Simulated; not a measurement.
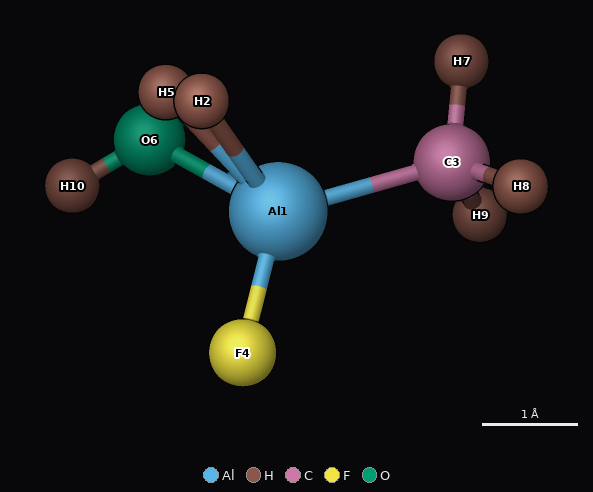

The starting structure (ball-and-stick view, seen at a tilt; atoms are numbered from 1 in the order of the input). Sticks mark near contacts. Bond lengths as drawn: Al–C 1.94 Å, Al–F 1.63 Å, Al–H 1.85 to 1.88 Å, Al–O 1.78 Å, C–H 1.09 to 1.10 Å, H–H 0.70 Å and H–O 0.95 Å.

# CH6AlFO: geometry relaxation (part 1 of 2)

CH6AlFO, computed with RKS PBE0-D4/def2-TZVP.

The geometry is a transition state displaced along its imaginary mode. The reaction was set up to form Al1–O6 and H2–H5 and to break Al1–H2 and H5–O6 (atoms counted from 1 in the order of the input); sticks are drawn by distance alone. Figures and captions count atoms from 1; the log counts them from 0 in places.

## Input file
```yaml
crystal:
  periodic: [false, false, false]
  atoms:
    - {symbol: Al, position_ang: [-0.437300, -0.131588, -0.244862]}
    - {symbol: H, position_ang: [-0.437518, 1.681063, -0.736300]}
    - {symbol: C, position_ang: [0.377857, -0.419871, 1.495039]}
    - {symbol: F, position_ang: [-1.945902, -0.641243, -0.586146]}
    - {symbol: H, position_ang: [-0.020531, 1.384219, -1.213752]}
    - {symbol: O, position_ang: [0.581555, -0.031341, -1.697877]}
    - {symbol: H, position_ang: [1.334049, 0.094040, 1.606859]}
    - {symbol: H, position_ang: [-0.252571, -0.150097, 2.340250]}
    - {symbol: H, position_ang: [0.579084, -1.497744, 1.580135]}
    - {symbol: H, position_ang: [0.221177, -0.287439, -2.543345]}
basis:
  gaussian: {orbitals: def2-TZVP}
hamiltonian: {xc: pbe0, dispersion: d4}
relax: {f_tol: 0.005, max_steps: 200}
```

Hardware: 4 threads of Arm Neoverse V2, 23 GiB of memory available, shared host.

Command:
```bash
dft run in.yaml --threads 4 --pin off --events-out ev --progress --plain --max-ram 9574MiB
```

## Output
```
Functional definition: PBE0
  name "PBE0"
  cite "Adamo & Barone, J. Chem. Phys. 110, 6158 (1999) doi:10.1063/1.478522"
  cite "Perdew, Burke & Ernzerhof, Phys. Rev. Lett. 77, 3865 (1996) doi:10.1103/PhysRevLett.77.3865"
  parent pbe
  parameter a = 0.25
  parameter kappa = 0.804
  parameter beta = 0.06672455060314922
  exchange = (1 - a)*pbe_x(kappa = kappa, mu = beta*pi^2/3) + a*exact_x
  correlation = pbe_c(beta = beta)
1030 factors; their error is unknown
mean field evaluation 1: about -12480.1887 eV, gradient 8.0e1 eV
mean field evaluation 2: about -12466.4616 eV, gradient 1.2e2 eV
mean field evaluation 4: about -12491.5756 eV, gradient 5.4e0 eV
mean field evaluation 8: about -12491.6575 eV, gradient 2.8e-1 eV
mean field -12491.65755437 eV, -459.0599479736 hartree, gradient 7.5e-5 eV, S^2 0.000000; 0 other end points of the search recorded, 0 dependent functions left out
the calculation of the forces begins
reference -12491.65758670 eV, -459.0599491617 hartree; 21, 21 occupied and 145, 145 virtual orbitals, 1030 factors
relax step   1: F+E_penalty+E_count = -12491.77891005 eV  Δ(F+E_penalty+E_count) = +0.000e0 eV  max|allowed force component| = 2.661e0 eV/Å  Δτ_max = 0.0000 Å  (26 SCF iters, accepted)
these checks for a lower state are left out or cut short: starts, cluster_reference, orbital_swaps, neighbouring_geometries, increment
1030 factors; their error is unknown
mean field evaluation 16: about -12491.9662 eV, gradient 7.3e0 eV
mean field -12492.13649148 eV, -459.0775485876 hartree, gradient 1.3e-5 eV, S^2 0.000000; 0 other end points of the search recorded, 0 dependent functions left out
[... from here on the field's lines of each further geometry are left out, up to the last ...]
relax step   2: F+E_penalty+E_count = -12492.25798563 eV  Δ(F+E_penalty+E_count) = -4.791e-1 eV  max|allowed force component| = 8.476e-1 eV/Å  Δτ_max = 0.1967 Å  (30 SCF iters, accepted)
relax step   3: F+E_penalty+E_count = -12492.44205475 eV  Δ(F+E_penalty+E_count) = -1.841e-1 eV  max|allowed force component| = 8.028e-1 eV/Å  Δτ_max = 0.1503 Å  (30 SCF iters, accepted)
relax step   4: F+E_penalty+E_count = -12492.51776948 eV  Δ(F+E_penalty+E_count) = -7.571e-2 eV  max|allowed force component| = 7.166e-1 eV/Å  Δτ_max = 0.1998 Å  (36 SCF iters, accepted)
relax step   5: F+E_penalty+E_count = -12492.54642406 eV  Δ(F+E_penalty+E_count) = -2.865e-2 eV  max|allowed force component| = 1.195e0 eV/Å  Δτ_max = 0.1958 Å  (30 SCF iters, accepted)
relax step   6: F+E_penalty+E_count = -12492.58266721 eV  Δ(F+E_penalty+E_count) = -3.624e-2 eV  max|allowed force component| = 3.777e-1 eV/Å  Δτ_max = 0.0927 Å  (30 SCF iters, accepted)
relax step   7: F+E_penalty+E_count = -12492.58692567 eV  Δ(F+E_penalty+E_count) = -4.258e-3 eV  max|allowed force component| = 4.256e-1 eV/Å  Δτ_max = 0.0646 Å  (30 SCF iters, accepted)
relax step   8: F+E_penalty+E_count = -12492.58941444 eV  Δ(F+E_penalty+E_count) = -2.489e-3 eV  max|allowed force component| = 2.765e-1 eV/Å  Δτ_max = 0.1134 Å  (30 SCF iters, accepted)
relax step   9: F+E_penalty+E_count = -12492.59510998 eV  Δ(F+E_penalty+E_count) = -5.696e-3 eV  max|allowed force component| = 1.019e-1 eV/Å  Δτ_max = 0.0837 Å  (30 SCF iters, accepted)
relax step  10: F+E_penalty+E_count = -12492.59614802 eV  Δ(F+E_penalty+E_count) = -1.038e-3 eV  max|allowed force component| = 5.410e-2 eV/Å  Δτ_max = 0.0266 Å  (31 SCF iters, accepted)
relax step  11: F+E_penalty+E_count = -12492.59656674 eV  Δ(F+E_penalty+E_count) = -4.187e-4 eV  max|allowed force component| = 3.196e-2 eV/Å  Δτ_max = 0.0136 Å  (32 SCF iters, accepted)
relax step  12: F+E_penalty+E_count = -12492.59694637 eV  Δ(F+E_penalty+E_count) = -3.796e-4 eV  max|allowed force component| = 1.542e-1 eV/Å  Δτ_max = 0.0568 Å  (31 SCF iters, accepted)
relax step  13: F+E_penalty+E_count = -12492.59822606 eV  Δ(F+E_penalty+E_count) = -1.280e-3 eV  max|allowed force component| = 9.424e-3 eV/Å  Δτ_max = 0.0454 Å  (31 SCF iters, accepted)
relax step  14: F+E_penalty+E_count = -12492.59808366 eV  Δ(F+E_penalty+E_count) = +1.424e-4 eV  max|allowed force component| = 1.020e-1 eV/Å  Δτ_max = 0.0206 Å  (32 SCF iters, rejected (line search))
relax step  15: F+E_penalty+E_count = -12492.59835142 eV  Δ(F+E_penalty+E_count) = -1.254e-4 eV  max|allowed force component| = 5.965e-3 eV/Å  Δτ_max = 0.0100 Å  (32 SCF iters, accepted)
relax step  16: F+E_penalty+E_count = -12492.59850353 eV  Δ(F+E_penalty+E_count) = -1.521e-4 eV  max|allowed force component| = 1.102e-1 eV/Å  Δτ_max = 0.0525 Å  (31 SCF iters, accepted)
relax step  17: F+E_penalty+E_count = -12492.59872356 eV  Δ(F+E_penalty+E_count) = -2.200e-4 eV  max|allowed force component| = 2.383e-2 eV/Å  Δτ_max = 0.0034 Å  (23 SCF iters, accepted)
relax step  18: F+E_penalty+E_count = -12492.59884713 eV  Δ(F+E_penalty+E_count) = -1.236e-4 eV  max|allowed force component| = 7.308e-3 eV/Å  Δτ_max = 0.0160 Å  (31 SCF iters, accepted)
relax step  19: F+E_penalty+E_count = -12492.59887367 eV  Δ(F+E_penalty+E_count) = -2.655e-5 eV  max|allowed force component| = 4.975e-2 eV/Å  Δτ_max = 0.0301 Å  (31 SCF iters, accepted)
relax step  20: F+E_penalty+E_count = -12492.59892284 eV  Δ(F+E_penalty+E_count) = -4.917e-5 eV  max|allowed force component| = 2.201e-2 eV/Å  Δτ_max = 0.0068 Å  (24 SCF iters, accepted)
relax step  21: F+E_penalty+E_count = -12492.59895097 eV  Δ(F+E_penalty+E_count) = -2.812e-5 eV  max|allowed force component| = 9.193e-3 eV/Å  Δτ_max = 0.0044 Å  (24 SCF iters, accepted)
relax step  22: F+E_penalty+E_count = -12492.59898054 eV  Δ(F+E_penalty+E_count) = -2.957e-5 eV  max|allowed force component| = 3.598e-3 eV/Å  Δτ_max = 0.0065 Å  (32 SCF iters, accepted)
relax step  23: F+E_penalty+E_count = -12492.59899921 eV  Δ(F+E_penalty+E_count) = -1.867e-5 eV  max|allowed force component| = 8.541e-3 eV/Å  Δτ_max = 0.0108 Å  (31 SCF iters, accepted)
relax step  24: F+E_penalty+E_count = -12492.59900883 eV  Δ(F+E_penalty+E_count) = -9.617e-6 eV  max|allowed force component| = 1.023e-2 eV/Å  Δτ_max = 0.0117 Å  (31 SCF iters, accepted)
relax step  25: F+E_penalty+E_count = -12492.59901839 eV  Δ(F+E_penalty+E_count) = -9.566e-6 eV  max|allowed force component| = 1.087e-2 eV/Å  Δτ_max = 0.0077 Å  (32 SCF iters, accepted)
relax step  26: F+E_penalty+E_count = -12492.59902664 eV  Δ(F+E_penalty+E_count) = -8.249e-6 eV  max|allowed force component| = 5.567e-3 eV/Å  Δτ_max = 0.0018 Å  (22 SCF iters, accepted)
relax step  27: F+E_penalty+E_count = -12492.59903657 eV  Δ(F+E_penalty+E_count) = -9.922e-6 eV  max|allowed force component| = 3.058e-3 eV/Å  Δτ_max = 0.0071 Å  (32 SCF iters, accepted)
relax step  28: F+E_penalty+E_count = -12492.59904096 eV  Δ(F+E_penalty+E_count) = -4.393e-6 eV  max|allowed force component| = 7.052e-3 eV/Å  Δτ_max = 0.0104 Å  (31 SCF iters, accepted)
the calculation of the forces begins
reference -12492.47421992 eV, -459.0899598791 hartree; 21, 21 occupied and 145, 145 virtual orbitals, 1030 factors
relax step  29: F+E_penalty+E_count = -12492.59904503 eV  Δ(F+E_penalty+E_count) = -4.071e-6 eV  max|allowed force component| = 4.545e-3 eV/Å  Δτ_max = 0.0016 Å  (22 SCF iters, accepted)
1030 factors; their error is unknown
mean field evaluation 224: about -12492.4742 eV, gradient 7.4e-5 eV
```

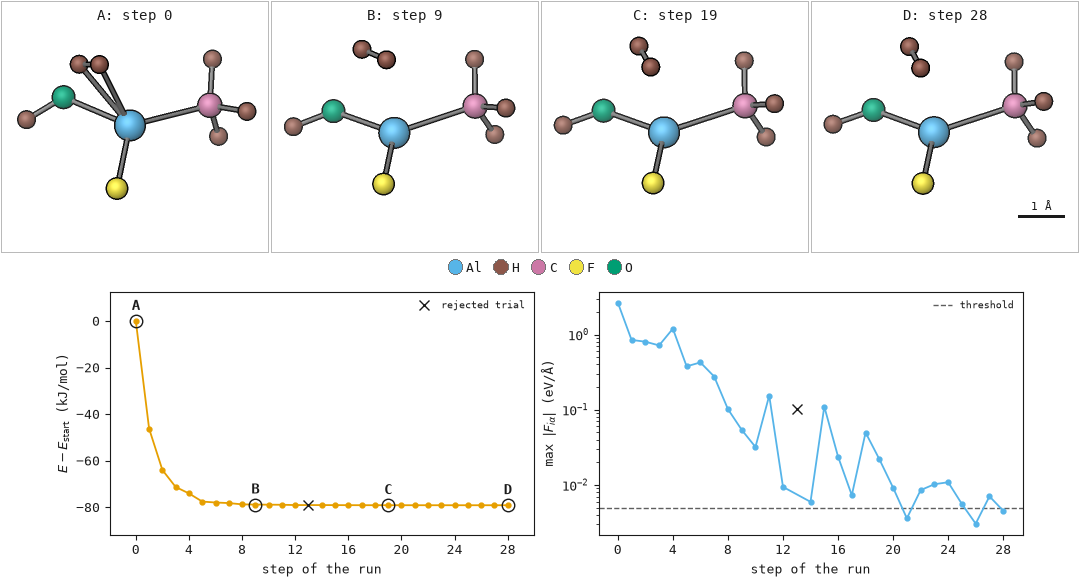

Frames of the relaxation (ball-and-stick view, seen at a tilt) above the curves, on which the letters mark them (the first geometry is step 0 here and step 1 in the log).

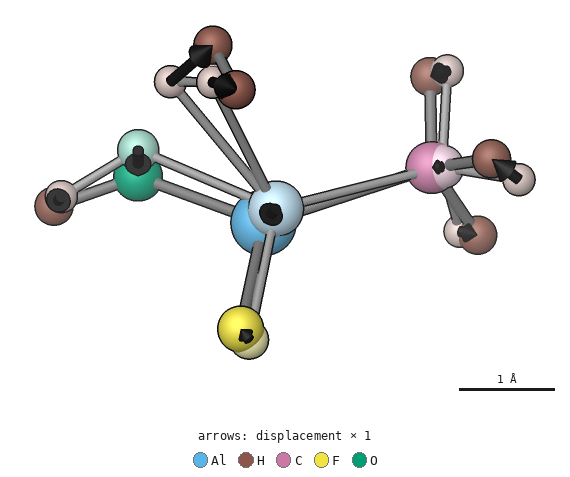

Start (faint) and end (solid) with the displacements as black arrows, at true length (ball-and-stick view, seen at a tilt). The two geometries are laid on each other by the best rigid fit. After 28 geometry steps the energy has fallen by 79.1 kJ/mol. Largest force component: 2.7 eV/Å at the start, 0.0045 eV/Å at the end. The line search rejected the trial step at point 13 (counted from 0) and went back. H5 moves most after the best rigid fit: 0.79 Å. By element the largest moves are H 0.79 Å, O 0.51 Å, Al 0.37 Å, F 0.16 Å, C 0.13 Å. Among the contacts that change: Al1–H5 1.847 → 2.417 Å, Al1–H2 1.878 → 2.425 Å, Al1–O6 1.777 → 1.693 Å, H2–H5 0.700 → 0.752 Å. Among the angles that change: F4–Al1–O6 112.2° → 118.4°, Al1–O6–H10 119.5° → 123.6°, Al1–C3–H9 106.9° → 110.9°. (Atoms are counted from 1 in the order of the input.)

```
mean field -12492.47418734 eV, -459.0899586815 hartree, gradient 9.6e-6 eV, S^2 0.000000; 1 other end points of the search recorded, 0 dependent functions left out
the calculation of the forces begins
reference -12492.47421992 eV, -459.0899598791 hartree; 21, 21 occupied and 145, 145 virtual orbitals, 1030 factors
Total energy: -12492.59907762 eV, -459.0945483147 hartree
Atom 0 at    -0.303896    -0.428142    -0.404164 Å, force     0.001097     0.000916    -0.001605 eV/Å
Atom 1 at    -0.873842     1.928339    -0.459741 Å, force    -0.004295    -0.000362     0.001558 eV/Å
Atom 2 at     0.430686    -0.457660     1.380672 Å, force     0.001340    -0.000106    -0.000472 eV/Å
Atom 3 at    -1.942301    -0.486100    -0.646532 Å, force    -0.000454    -0.000559     0.000541 eV/Å
Atom 4 at    -0.163921     1.966031    -0.704640 Å, force     0.004545     0.000321    -0.001693 eV/Å
Atom 5 at     0.713829    -0.525909    -1.753275 Å, force    -0.000959    -0.000210     0.002338 eV/Å
Atom 6 at     1.447607    -0.058262     1.397007 Å, force    -0.001364    -0.000448     0.000510 eV/Å
Atom 7 at    -0.180429     0.122175     2.076713 Å, force    -0.000030     0.000211     0.000330 eV/Å
Atom 8 at     0.476278    -1.480422     1.766608 Å, force     0.000018     0.000029     0.000562 eV/Å
Atom 9 at     0.395890    -0.580051    -2.652648 Å, force     0.000102     0.000208    -0.002068 eV/Å
Dipole moment:     0.103904     0.166759    -0.016156 e Å
```

## Trajectory as extended XYZ (Å, eV, eV/Å), 21 of the 29 frames kept, from step=1 to step=29
```
10
Properties=species:S:1:pos:R:3:forces:R:3 step=1 energy=-12491.77891
Al   -0.4373   -0.1316   -0.2449    1.5031  -0.5449  -0.6288
H    -0.4375    1.6811   -0.7363   -2.3464   2.4243   2.6611
C     0.3779   -0.4199    1.4950   -0.0451   0.0010  -0.1883
F    -1.9459   -0.6412   -0.5861   -0.8268  -0.0450  -0.0417
H    -0.0205    1.3842   -1.2138    1.6369  -0.7748  -1.9812
O     0.5816   -0.0313   -1.6979    0.1810  -1.0511   0.3580
H     1.3340    0.0940    1.6069    0.0296   0.0298  -0.0373
H    -0.2526   -0.1501    2.3403   -0.1083   0.0510   0.0660
H     0.5791   -1.4977    1.5801   -0.0223   0.1198  -0.0310
H     0.2212   -0.2874   -2.5433   -0.0018  -0.2101  -0.1768
10
Properties=species:S:1:pos:R:3:forces:R:3 step=2 energy=-12492.25799
Al   -0.3945   -0.1952   -0.2925    0.8476  -0.4047  -0.5774
H    -0.4851    1.7903   -0.5798   -0.0214   0.1632  -0.0136
C     0.3837   -0.4157    1.4671   -0.0397  -0.0438  -0.1118
F    -1.9642   -0.5784   -0.6003   -0.3397   0.0105   0.0160
H    -0.0785    1.4244   -1.1428   -0.2062   0.7254   0.1751
O     0.6193   -0.1239   -1.7314   -0.2473  -0.4768   0.5598
H     1.3324    0.1135    1.5799    0.0092   0.0054  -0.0291
H    -0.2715   -0.1280    2.2918   -0.0405   0.0186  -0.0433
H     0.5946   -1.4867    1.5837    0.0221   0.0597   0.0507
H     0.2636   -0.4003   -2.5756    0.0161  -0.0573  -0.0263
10
Properties=species:S:1:pos:R:3:forces:R:3 step=4 energy=-12492.51777
Al   -0.3004   -0.2882   -0.3918   -0.2383  -0.7166   0.4490
H    -0.5846    1.9260   -0.4055    0.0761  -0.0613  -0.1022
C     0.3896   -0.4490    1.4051    0.1890   0.5283  -0.2453
F    -1.9297   -0.5546   -0.5356   -0.0960   0.1939  -0.1713
H    -0.1205    1.7168   -0.9722   -0.1013   0.2238   0.0980
O     0.6623   -0.4105   -1.7727    0.0794   0.0871  -0.3846
H     1.3173    0.1151    1.5183    0.0466   0.0683   0.1200
H    -0.3389   -0.0765    2.1217   -0.0833   0.1165   0.1383
H     0.6132   -1.4693    1.6841    0.0300  -0.4382  -0.0328
H     0.2916   -0.5098   -2.6513    0.0978  -0.0018   0.1308
10
Properties=species:S:1:pos:R:3:forces:R:3 step=5 energy=-12492.54642
Al   -0.2824   -0.4345   -0.4162   -1.1954   0.2058   0.2434
H    -0.6834    1.9673   -0.3020    0.5837  -0.1127  -0.6859
C     0.4140   -0.4562    1.3870   -0.0054  -0.1298   0.1965
F    -1.9687   -0.4343   -0.6263    1.0116  -0.0929   0.0679
H    -0.1753    1.8853   -0.8889   -0.5596   0.1277   0.6796
O     0.6963   -0.4992   -1.7850    0.1669  -0.0826   0.0066
H     1.3422    0.1174    1.4776   -0.0456  -0.0386  -0.0432
H    -0.3190   -0.0301    2.0889    0.1558  -0.1293  -0.1633
H     0.6372   -1.4822    1.7220   -0.0754   0.2485  -0.0666
H     0.3391   -0.6336   -2.6572   -0.0366   0.0038  -0.2349
```
